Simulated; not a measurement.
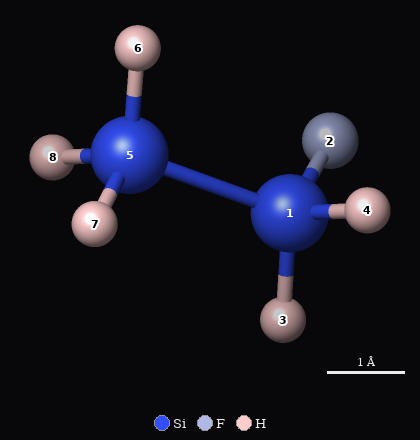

**Figure 1.** The structure as given in the input (ball-and-stick view, seen at a tilt; atoms are numbered from 1 in the order of the input). Bond lengths as drawn: F–Si 1.61 Å, H–Si 1.49 Å and Si–Si 2.34 Å.

**Si$_{2}$H$_{5}$F: single-point calculation**

- system: Si$_{2}$H$_{5}$F
- method: RKS BHLYP-D4/def2-TZVPP

The geometry comes from this level: PBE0-D4/def2-TZVP.

## Output
```
Functional definition: BHLYP
  name "BHLYP"
  cite "Becke, J. Chem. Phys. 98, 1372 (1993) doi:10.1063/1.464304"
  cite "Becke, Phys. Rev. A 38, 3098 (1988) doi:10.1103/PhysRevA.38.3098"
  cite "Lee, Yang & Parr, Phys. Rev. B 37, 785 (1988) doi:10.1103/PhysRevB.37.785"
  parameter a = 0.5
  exchange = (1 - a)*b88_x + a*exact_x
  correlation = lyp_c
1090 factors; their error is unknown
mean field evaluation 1: about -18554.2485 eV, gradient 3.0e1 eV
mean field evaluation 2: about -18553.9470 eV, gradient 3.6e1 eV
mean field evaluation 4: about -18555.6094 eV, gradient 4.8e-1 eV
mean field evaluation 8: about -18555.7282 eV, gradient 1.2e-2 eV
mean field -18555.72823112 eV, -681.9104349694 hartree, gradient 7.2e-5 eV, S^2 0.000000; 0 other end points of the search recorded, 0 dependent functions left out
reference -18555.72840503 eV, -681.9104413603 hartree; 21, 21 occupied and 164, 164 virtual orbitals, 1090 factors
Total energy: -18555.90787491 eV, -681.9170367568 hartree
```

This output came from the following input.

## Input
```yaml
crystal:
  periodic: [false, false, false]
  atoms:
    - {symbol: Si, position_ang: [-0.832460, 0.083410, 1.515292]}
    - {symbol: F, position_ang: [0.687816, -0.172474, 1.967866]}
    - {symbol: H, position_ang: [-1.323136, -1.155939, 0.857792]}
    - {symbol: H, position_ang: [-1.635040, 0.327483, 2.742273]}
    - {symbol: Si, position_ang: [-0.930151, 1.917081, 0.060986]}
    - {symbol: H, position_ang: [-0.436726, 3.146040, 0.736461]}
    - {symbol: H, position_ang: [-2.350576, 2.119404, -0.335810]}
    - {symbol: H, position_ang: [-0.117611, 1.667618, -1.158565]}
basis:
  gaussian: {orbitals: def2-TZVPP}
hamiltonian: {xc: {name: BHLYP}, dispersion: d4}
```

Launch command:
```bash
dft run in.yaml --threads 8 --pin off --events-out ev --progress --plain --max-ram 19148MiB
```

## Summary

```csv
quantity,value
outcome,converged
total energy,−18555.9079 eV
mean-field energy,−18555.7284 eV
dispersion energy,−0.1795 eV
SCF solution under orbital rotations,stable
hardware,"8 threads of Intel Xeon, 31 GiB of memory available, shared host"
peak memory,0.6 GiB
```

The BHLYP-D4/def2-TZVPP run behind this (8 atoms in its input) took 0.4 s of wall time on 8 threads of Intel Xeon 6975P-C. The machine was shared with other jobs. The program was a development build.
